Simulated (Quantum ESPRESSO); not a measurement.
# Be2C: gap against volume, fitted and tested on a withheld row

The database entry behind the starting cell differs from later determinations by our own check (0.1 to 0.3 % short, probably kX units), so it need not match the best structure at ambient conditions.

System: Be2C, 2 Be and 1 C in the cell, space group Fm-3m. From the study “Be2C: band edges against volume”.

Method: DFT PBE, scalar-relativistic, plane waves, GBRV ultrasoft pseudopotentials (Quantum ESPRESSO 7.5). Settings shared by all rows: cutoff 45 Ry, 8×8×8 k-mesh, Gaussian occupations, smearing width 0.001 Ry, 15 bands. A parabola through the 5 volumes nearest rest with the conduction minimum at X gives dE_g/dlnV = -0.44 eV at V/V0 = 1, and the pressures give a bulk modulus of 202 GPa there, so the gap moves by 2 meV/GPa. Semilocal functionals usually give gaps that are too small, and light masses that are too light along with them. Without spin–orbit coupling the valence top is threefold; the coupling would split off one band and change the heavy-hole masses.

Each row is one run; the cell is scaled evenly and the fractional positions agree within 0.0002.

The table, with one value held back (times on 4 MPI ranks of Arm Neoverse V1, shared host):

```csv
volume (Å³/atom),gap (eV),time
5.9584,1.2259,2.4 s
6.1615,1.2126,2.4 s
6.3647,1.1995,2.5 s
6.5001,1.1905,2.4 s
6.6355,1.1820,2.5 s
6.7709,1.1732,2.5 s
6.9063,1.1643,2.6 s
7.0418,1.1553,2.6 s
7.1772,?,2.6 s
```

Fit the rows given and predict the gap at volume = 7.1772 Å³/atom.

**Law.** While the same band edges bound the gap, it moves smoothly with the deformation; a parabola in u = ln(V/6.6355) holds the slope and its change. In symbols, E_g = c0 + c1 u + c2 u², with gap in eV.

**Fit.** Least squares on 8 rows gives c0 = 1.18188, c1 = -0.432015 and c2 = -0.219811.

```csv
volume (Å³/atom),u,computed,fit,computed − fit
5.9584,-0.10763,1.2259,1.22583,0.00007
6.1615,-0.074114,1.2126,1.21269,-0.00009
6.3647,-0.041667,1.1995,1.19950,0.00000
6.5001,-0.020616,1.1905,1.19069,-0.00019
6.6355,0,1.1820,1.18188,0.00012
6.7709,0.0202,1.1732,1.17306,0.00014
6.9063,0.04,1.1643,1.16425,0.00005
7.0418,0.05943,1.1553,1.15543,-0.00013
```

The slope at u = 0 is -0.432 eV per unit of ln V, the volume deformation potential of the gap.

**Prediction.** At volume = 7.1772 Å³/atom, u = 0.078475, so the law predicts 1.14662 eV. The computed value is 1.1462 eV, 0.00042 below the prediction (under 0.1 % of it). The row lies beyond the fitted rows, so this is an extrapolation. The miss is 3.7 times the rms residual of the fit, 0.00011.

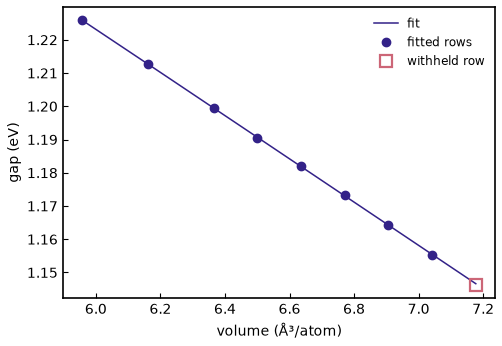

The rows, the fitted law and the withheld row.

[Launcher and loader lines and one remark on files are left out of these logs.]

[Logs are printed without paths, hosts, clocks, repeated set-up lines and the standing remarks that a program may print on its own settings, such as how far it seeks lower states.]

[Hosts, paths, dates, database ids (printed as entryN), source tags and the programs' standing remarks are cut or masked in the printed files.]
